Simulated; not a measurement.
**YNiBC: one candidate structure**

Aim: relax YNiBC from this start, structure listed in a database for this formula (P4/nmm, No. 129), and see where it ends.

Method: DFT PBE, scalar-relativistic, plane waves, PAW.

## 1. The structure to begin with

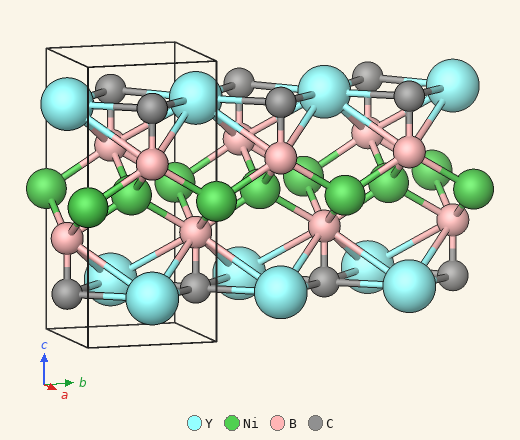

The starting structure, seen slightly off an axis (yttrium teal, nickel green, boron pink, carbon grey). 1×3×1 cells are drawn. Atoms on the faces are drawn again on the opposite ones.

Coordinates:

```
Y Ni B C
1.0
     3.59005    0.00000    0.00000
     0.00000    3.59005    0.00000
     0.00000    0.00000    7.54355
Y Ni B C
2 2 2 2
Direct
  0.50000 0.00000 0.83484
  0.00000 0.50000 0.16516
  0.50000 0.50000 0.50000
  0.00000 0.00000 0.50000
  0.00000 0.50000 0.64372
  0.50000 0.00000 0.35628
  0.50000 0.00000 0.15810
  0.00000 0.50000 0.84190
```

## 2. A first look at the start

Input file input.yaml:

```yaml
crystal:
  lattice:
    - [3.590051, 0.0, 0.0]
    - [0.0, 3.590051, 0.0]
    - [0.0, 0.0, 7.543554]
  atoms:
    - { symbol: "Y", position: [0.5, 0.0, 0.834844] }
    - { symbol: "Y", position: [0.0, 0.5, 0.165156] }
    - { symbol: Ni, position: [0.5, 0.5, 0.5], spin: 2.0 }
    - { symbol: Ni, position: [0.0, 0.0, 0.5], spin: 2.0 }
    - { symbol: B, position: [0.0, 0.5, 0.643717] }
    - { symbol: B, position: [0.5, 0.0, 0.356283] }
    - { symbol: C, position: [0.5, 0.0, 0.1581] }
    - { symbol: C, position: [0.0, 0.5, 0.8419] }
basis:
  ecutwfc: 420
kpoints:
  mp_grid: { grid: [6, 6, 4] }
hamiltonian:
  xc: pbe
scf:
  occupations: { method: gaussian, width: 0.1 }
  lower_state_search: "off"
output:
  forces: true
  stress: true
  eigenvalues: true
  populations: true
magnetization:
  spin_polarized: true
```

Launch:

```sh
> dft run input.yaml --threads 1 --pin off --max-ram 2560MiB --backend cpu --events-out ev --progress --plain --runs-dir out
```

Standard output, cut to the lines that bear on the results:

```text
Warning: RAYON_NUM_THREADS=1 ignored (pool sized by the plan → 1); use --threads N
[...]
Pseudopotentials: kind: paw
Pseudopotential: Y, paw, valence charge 11, recommended cutoff 420 eV (normal), Y.paw
Pseudopotential: Ni, paw, valence charge 18, recommended cutoff 420 eV (normal), Ni.paw
Pseudopotential: B, paw, valence charge 3, recommended cutoff 420 eV (normal), B.paw
Pseudopotential: C, paw, valence charge 4, recommended cutoff 420 eV (normal), C.paw
Functional definition: PBE
[...]
Crystal: 8 atoms, lattice volume = 97.225 Å³
Basis set: ecut = 420 eV, 1869 PW (Γ), exchange–correlation on 48×48×108 points (8 copies of the dense FFT grid, shifted against one another)
Bands: 46, of which v1, the nominal top of the filled ones, is band 36 counted from 1 (35 counted from 0)
Symmetry: 16 space group operations
Space group: P4/nmm (ITA 129), of the structure as read, at distance tolerance 4.6e-5 Å
Magnetic group: BNS 129.411 (UNI 1071), of the structure as read, at distance tolerance 4.6e-5 Å
k-points: 30 of 144
[...]
Starting moments: Σ|m| = 4 μB on 2 of 8 sites
[...]
SCF iter   1: F=—  HF=-20198.969938 eV  |F-HF|=—  |Δ(HF+E_count)|=         —  Δρ=1.56e-1 (↑1.56e-1 ↓9.39e-2)  dr2=7.93e1  dr2_m=1.20e0  M=2.164 μB ∫|m|=3.145 μB  β_m=0.30  ethr=3.10e-3  ⟨swp⟩=5.8  Hψ=9378  notcnv=0
[...]
spin=Collinear: Kerker preconditioning applied to the charge; magnetization (m = ρ↑ − ρ↓) channel mixes plain (no charge-response kernel on spin).
[...]
WARN: the starting moments were not kept: the SCF closed with an absolute magnetisation of 1.5e-5 μB, where they sum to 4 μB in size (2 sites). That is at most 0.1 of that sum. Measured as dr2_m measures the in/out step, that magnetisation stands 3.4e-11 eV from none, at or under the [...]
SCF converged after 16 iterations
Magnetization: 0.0000 μB (36.0000 up, 36.0000 down)
Absolute magnetization: 0.0000 μB (∫|ρ↑−ρ↓|, with the PAW one-centre terms)
Spin contamination: 0.0000 ħ² per cell (⟨S²⟩ above its minimum at these occupations)
[...]
Free energy (F): -20194.728150 eV
[...]
E sigma→0 (E₀):  -20194.721520 eV
Entropy (-TS):   -0.013261 eV (-1.658 meV/atom)
Fermi energy:    13.190928 eV
[...]
--- Forces (eV/Å), atoms counted from 1 ---
  atom   1  Y      0.00000000     0.00000000    -0.04660903
  atom   2  Y      0.00000000     0.00000000     0.04660903
  atom   3  Ni     0.00000000     0.00000000     0.00000000
  atom   4  Ni     0.00000000     0.00000000     0.00000000
  atom   5  B      0.00000000     0.00000000     0.21467047
  atom   6  B      0.00000000     0.00000000    -0.21467047
  atom   7  C      0.00000000     0.00000000    -0.07048714
  atom   8  C      0.00000000     0.00000000     0.07048714
[...]
--- Stress (GPa, compression-positive) ---
       -0.009207       0.000000       0.000000
        0.000000      -0.009207       0.000000
        0.000000       0.000000       0.612911
  P = ⅓ Tr σ = 0.1982 GPa (1.982 kbar)
--- Band table (eV; the first three rows and the last of 60) ---
[...]
--- Löwdin populations: 8 sites ---
  site symbol       q [e]    m [muB]
     0      Y     10.2790     0.0000
     1      Y     10.2790     0.0000
     2     Ni     17.3733    -0.0000
     3     Ni     17.3733    -0.0000
     4      B      3.6161    -0.0000
     5      B      3.6161    -0.0000
     6      C      4.5727     0.0000
     7      C      4.5727     0.0000
  spilling = 0.004412 (of n_electrons = 72.000000)
```

Run time: 30 s. Hardware: 1 thread of Arm Neoverse V2, shared host; peak memory 0.49 GiB.

Site by site:

```
atom  Löwdin electrons
  Y1             10.28
  Y2             10.28
 Ni3             17.37
 Ni4             17.37
  B5              3.62
  B6              3.62
  C7              4.57
  C8              4.57
```

The Löwdin counts miss 0.32 of the 72 electrons, which the atomic orbitals do not span, so they are no charges.

Read-out: pressure 0.2 GPa, largest force 0.21 eV/Å, gap on this mesh none (metal). By this gap the next run takes a mesh of 10×10×6.

(Part 1 of 2 ends here.)
